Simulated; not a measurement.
# Collinear magnetic orders of EuNi5As3, part 2 of 2

Aim: find out whether EuNi5As3 carries moments, and which collinear order costs least.

Plane-wave spin-polarised DFT; first run at PBEsol with U = 6 eV on Eu f; each input names its own settings.

So far. Step 2 (Order 1, typed as ferro ++++++++++++): The run ends ferromagnetic, with moments up to 6.88 μB; some typed moments fell under 0.15 μB. Step 3 (Start 2: antiferro +−−+−+−−−+++): The run ends antiferromagnetic, with moments up to 6.88 μB; some typed moments fell under 0.15 μB.

### 4. Start 3: antiferro +−+−++−+−−−+

Level of this step: PBEsol with U = 6 eV on Eu f; plane-wave spin-polarised DFT, collinear, default PAW files, self-consistent single point.

The density is converged from the given moments; the state reached depends on that start.

input.yaml

```yaml
crystal:
  lattice:
    - [1.85679549, -6.0500077401, 0.0]
    - [1.85679549, 6.0500077401, 0.0]
    - [0.0, 0.0, 11.7534372902]
  atoms:
    - { symbol: Eu, position: [0.66325811, 0.33674189, 0.75], spin: 7.0 }
    - { symbol: Eu, position: [0.33674189, 0.66325811, 0.25], spin: -7.0 }
    - { symbol: Ni, position: [0.69345174, 0.30654826, 0.43347675], spin: 1.0 }
    - { symbol: Ni, position: [0.30654826, 0.69345174, 0.93347675], spin: -1.0 }
    - { symbol: Ni, position: [0.5, 0.5, 0.5], spin: 1.0 }
    - { symbol: Ni, position: [0.5, 0.5, 0.0], spin: 1.0 }
    - { symbol: Ni, position: [0.04895923, 0.95104077, 0.14445839], spin: -1.0 }
    - { symbol: Ni, position: [0.95104077, 0.04895923, 0.85554161], spin: 1.0 }
    - { symbol: Ni, position: [0.95104077, 0.04895923, 0.64445839], spin: -1.0 }
    - { symbol: Ni, position: [0.69345174, 0.30654826, 0.06652325], spin: -1.0 }
    - { symbol: Ni, position: [0.30654826, 0.69345174, 0.56652325], spin: -1.0 }
    - { symbol: Ni, position: [0.04895923, 0.95104077, 0.35554161], spin: 1.0 }
    - { symbol: As, position: [0.12108835, 0.87891165, 0.9571622] }
    - { symbol: As, position: [0.61502673, 0.38497327, 0.25] }
    - { symbol: As, position: [0.12108835, 0.87891165, 0.5428378] }
    - { symbol: As, position: [0.87891165, 0.12108835, 0.4571622] }
    - { symbol: As, position: [0.38497327, 0.61502673, 0.75] }
    - { symbol: As, position: [0.87891165, 0.12108835, 0.0428378] }
magnetization:
  spin_polarized: true
kpoints:
  mp_grid: { grid: [10, 10, 4] }
hamiltonian:
  xc: pbesol
  hubbard: { sites: [{ species: Eu, l: f, u_eff: 6.0 }] }
scf:
  occupations: { method: fermi_dirac, width: 0.1 }
  lower_state_search: "off"
checkpoint:
  write: ground.run
  compress: false
  write_wavefunctions: false
  write_every: 100000
```

Run with:

```sh
$ dft run input.yaml --threads 32 --pin off --max-ram 143360MiB --backend cuda --events-out ev --progress --plain --runs-dir out
```

Numbers of over 12 decimals in the logs are rounded to 6 here.

The log of the run:

```text
[...]
Crystal: 18 atoms, lattice volume = 264.067 Å³
Basis set: ecut = 420 eV, 5173 PW (Γ)
Bands: 197, of which v1, the nominal top of the filled ones, is band 152 counted from 1 (151 counted from 0)
Symmetry: 2 space group operations
[...]
k-points: 117 of 400 (time reversal used)
[...]
Free energy (F): -104266.732072 eV
[...]
Internal energy: -104266.395753 eV  (E = F + TS)
E sigma→0 (E₀):  -104266.563913 eV
Entropy (-TS):   -0.336318 eV (-18.684 meV/atom)
Fermi energy:    15.965198 eV
[...]
Occupation matrices written to <dir>
[key lines of the parts left out:]
SCF converged after 29 iterations
Magnetization: -0.0000 μB (152.0000 up, 152.0000 down)
```

Elapsed: 17 s, on 1 × NVIDIA GB200 with 32 threads of Arm Neoverse V2, shared host; peak memory 3.2 GiB; 4.1 min of CPU time.

Site moment by atom:

```csv
atom,site moment (μB)
Eu1,6.88
Eu2,-6.88
Ni3,0.01
Ni4,-0.01
Ni5,0.00
Ni6,0.00
Ni7,0.01
Ni8,-0.01
Ni9,-0.01
Ni10,0.01
Ni11,-0.01
Ni12,0.01
As13,-0.01
As14,0.01
As15,-0.01
As16,0.01
As17,-0.01
As18,0.01
```

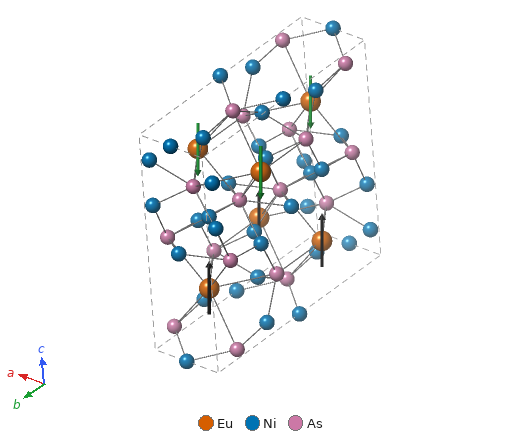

Site moment as arrows, the longest 6.88 μB. Up and down stand for the sign. Arrows give size and sign along the axis of quantisation, drawn up and down the page. The two directions have two colours. Bonds to atoms that aren't drawn are left out. Some periodic images of atoms are drawn too.

The run ends antiferromagnetic, with moments up to 6.88 μB; some typed moments fell under 0.15 μB.

### 5. Run 4 (antiferro +−+−+++−+−−−)

input.yaml: that of step 4 with these lines changed.

```diff
@@ -12,8 +12,8 @@
     - { symbol: Ni, position: [0.5, 0.5, 0.0], spin: 1.0 }
-    - { symbol: Ni, position: [0.04895923, 0.95104077, 0.14445839], spin: -1.0 }
-    - { symbol: Ni, position: [0.95104077, 0.04895923, 0.85554161], spin: 1.0 }
-    - { symbol: Ni, position: [0.95104077, 0.04895923, 0.64445839], spin: -1.0 }
+    - { symbol: Ni, position: [0.04895923, 0.95104077, 0.14445839], spin: 1.0 }
+    - { symbol: Ni, position: [0.95104077, 0.04895923, 0.85554161], spin: -1.0 }
+    - { symbol: Ni, position: [0.95104077, 0.04895923, 0.64445839], spin: 1.0 }
     - { symbol: Ni, position: [0.69345174, 0.30654826, 0.06652325], spin: -1.0 }
     - { symbol: Ni, position: [0.30654826, 0.69345174, 0.56652325], spin: -1.0 }
-    - { symbol: Ni, position: [0.04895923, 0.95104077, 0.35554161], spin: 1.0 }
+    - { symbol: Ni, position: [0.04895923, 0.95104077, 0.35554161], spin: -1.0 }
     - { symbol: As, position: [0.12108835, 0.87891165, 0.9571622] }
```

The log of the run:

```text
[...]
Crystal: 18 atoms, lattice volume = 264.067 Å³
Basis set: ecut = 420 eV, 5173 PW (Γ)
Bands: 197, of which v1, the nominal top of the filled ones, is band 152 counted from 1 (151 counted from 0)
Symmetry: 2 space group operations
[...]
k-points: 117 of 400 (time reversal used)
[...]
Free energy (F): -104266.732072 eV
[...]
Internal energy: -104266.395754 eV  (E = F + TS)
E sigma→0 (E₀):  -104266.563913 eV
Entropy (-TS):   -0.336318 eV (-18.684 meV/atom)
Fermi energy:    15.965196 eV
[...]
Occupation matrices written to <dir>
[key lines of the parts left out:]
SCF converged after 28 iterations
Magnetization: -0.0000 μB (152.0000 up, 152.0000 down)
```

Elapsed: 22 s, on 1 × NVIDIA GB200 with 32 threads; peak memory 3.3 GiB.

The run ends antiferromagnetic, with moments up to 6.88 μB; some typed moments fell under 0.15 μB.

### 6. Start 5: antiferro +−++−−++−−−+

input.yaml: that of step 5 with these lines changed.

```diff
@@ -9,11 +9,11 @@
     - { symbol: Ni, position: [0.69345174, 0.30654826, 0.43347675], spin: 1.0 }
-    - { symbol: Ni, position: [0.30654826, 0.69345174, 0.93347675], spin: -1.0 }
-    - { symbol: Ni, position: [0.5, 0.5, 0.5], spin: 1.0 }
-    - { symbol: Ni, position: [0.5, 0.5, 0.0], spin: 1.0 }
+    - { symbol: Ni, position: [0.30654826, 0.69345174, 0.93347675], spin: 1.0 }
+    - { symbol: Ni, position: [0.5, 0.5, 0.5], spin: -1.0 }
+    - { symbol: Ni, position: [0.5, 0.5, 0.0], spin: -1.0 }
     - { symbol: Ni, position: [0.04895923, 0.95104077, 0.14445839], spin: 1.0 }
-    - { symbol: Ni, position: [0.95104077, 0.04895923, 0.85554161], spin: -1.0 }
-    - { symbol: Ni, position: [0.95104077, 0.04895923, 0.64445839], spin: 1.0 }
+    - { symbol: Ni, position: [0.95104077, 0.04895923, 0.85554161], spin: 1.0 }
+    - { symbol: Ni, position: [0.95104077, 0.04895923, 0.64445839], spin: -1.0 }
     - { symbol: Ni, position: [0.69345174, 0.30654826, 0.06652325], spin: -1.0 }
     - { symbol: Ni, position: [0.30654826, 0.69345174, 0.56652325], spin: -1.0 }
-    - { symbol: Ni, position: [0.04895923, 0.95104077, 0.35554161], spin: -1.0 }
+    - { symbol: Ni, position: [0.04895923, 0.95104077, 0.35554161], spin: 1.0 }
     - { symbol: As, position: [0.12108835, 0.87891165, 0.9571622] }
```

The log of the run:

```text
[...]
Crystal: 18 atoms, lattice volume = 264.067 Å³
Basis set: ecut = 420 eV, 5173 PW (Γ)
Bands: 197, of which v1, the nominal top of the filled ones, is band 152 counted from 1 (151 counted from 0)
Symmetry: 2 space group operations
[...]
k-points: 117 of 400 (time reversal used)
[...]
Free energy (F): -104266.732072 eV
[...]
Internal energy: -104266.395753 eV  (E = F + TS)
E sigma→0 (E₀):  -104266.563912 eV
Entropy (-TS):   -0.336318 eV (-18.684 meV/atom)
Fermi energy:    15.965201 eV
[...]
Occupation matrices written to <dir>
[key lines of the parts left out:]
SCF converged after 28 iterations
Magnetization: 0.0000 μB (152.0000 up, 152.0000 down)
```

Wall time 15 s (1 × NVIDIA GB200 with 32 threads); peak memory 3.3 GiB; 4.1 min of CPU time.

The run ends antiferromagnetic, with moments up to 6.88 μB; some typed moments fell under 0.15 μB.

### 7. Ranking

Lowest of the starts tried; no proof of the ground state; magnetic atoms are those with over 0.25 μB in the lowest state with moments; «order kept» is no where a typed moment turned over or fell under 0.15 μB. Ranking, by row:

```csv
typed order,final state,order kept,energy over the lowest (meV an atom),energy (meV a magnetic atom),largest moment (μB),net moment (μB a cell),atoms
antiferro +-+-++-+---+,antiferromagnetic,no,0,0,6.877,0,18
antiferro +-+-+++-+---,antiferromagnetic,no,0,0,6.877,0,18
antiferro +--+-+---+++,antiferromagnetic,no,0,0,6.877,0,18
antiferro +-++--++---+,antiferromagnetic,no,0,0,6.877,0,18
ferro ++++++++++++,ferromagnetic,no,0.046,0.411,6.877,14.12,18
```

### 8. Results

```json
{
  "lowest state found": "antiferromagnetic (typed antiferro +−+−++−+−−−+)",
  "largest site moment in that state": "6.88 μB",
  "net moment a cell in that state": "0 μB",
  "next state": "ferromagnetic, 0.411 meV a magnetic atom higher"
}
```

Of the runs that finished, the antiferromagnetic state from the start «antiferro +−+−++−+−−−+» lies lowest, with moments up to 6.88 μB, 0.41 meV a magnetic atom below the next, a ferromagnetic state. The two lowest states lie so close that the mesh, the functional or spin–orbit coupling could swap them. These are free energies at a smearing of 0.1 eV; extrapolated to zero width the step to the next state is 0.172 meV a magnetic atom.

Caveats: Only free energies at a smearing of 0.1 eV are compared; with states at the Fermi level the differences shift at zero width. Only 2 distinct end states were reached, which is no proof of the ground state: further patterns and wavevectors are not in the ranking. The cell is a computed entry of a database, at its computed volume; whether it is the phase that this substance takes at low temperature was not checked, so the results belong to this structure alone. The program's own search for lower states was off in the run that this rests on. The 4f shell is half filled, so it carries no orbital moment to first order.

[Logs and program files are shortened in this print: banners, set-up blocks, solver, clock and traceback lines can be left out without a mark of their own.]

[Logs are printed without paths, hosts, clocks, repeated set-up lines and the standing remarks that a program may print on its own settings, such as how far it seeks lower states.]

[Hosts, paths, dates, database ids (printed as entryN), source tags and the programs' standing remarks are cut or masked in the printed files.]

[Where a cell is said to come from a database of computed structures, the database is the Materials Project.]
